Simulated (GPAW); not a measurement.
# Band structure of CdBr₂

CdBr₂ (space group R3̄m, No. 166), a = 3.950 Å and c = 18.670 Å. The plot shows bands computed with LDA in GPAW (a plane-wave cutoff of 450 eV). Dots are the computed points. Zero is the top of the valence band.

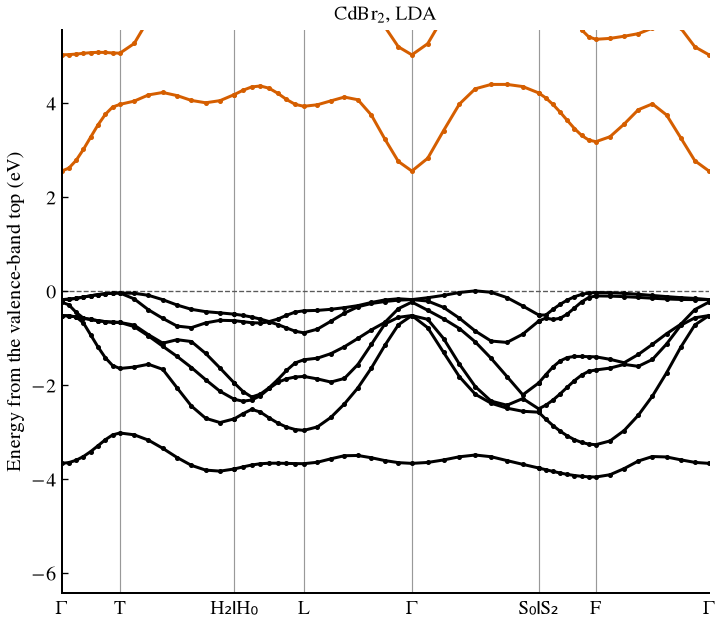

**Where on the path is the highest filled state?** Between Γ and S₀ (about 50 % of the way from Γ).

**Where is the bottom of the conduction band?** At Γ.

**Is the gap on this path direct, and how large is it?** Indirect, 2.55 eV; the smallest vertical gap is 2.73 eV.

Gaps from LDA tend to fall short of measured ones, often by a third or more. The run leaves out spin–orbit coupling, which splits some of these bands by up to a few tenths of an eV.

Wall times in the study that this comes from, which may hold more runs than are used here (GPAW, LDA, CdBr2, 3 atoms, cutoff 450 eV), all on 4 MPI ranks of Arm Neoverse V2, shared host:

| run | k-mesh | wall time |
| --- | --- | --- |
| SCF | 8×8×8 | 23 s |
| bands | – | 20 s |

Each time is that of one step. Some steps read the files of earlier runs, which need not all be listed here.
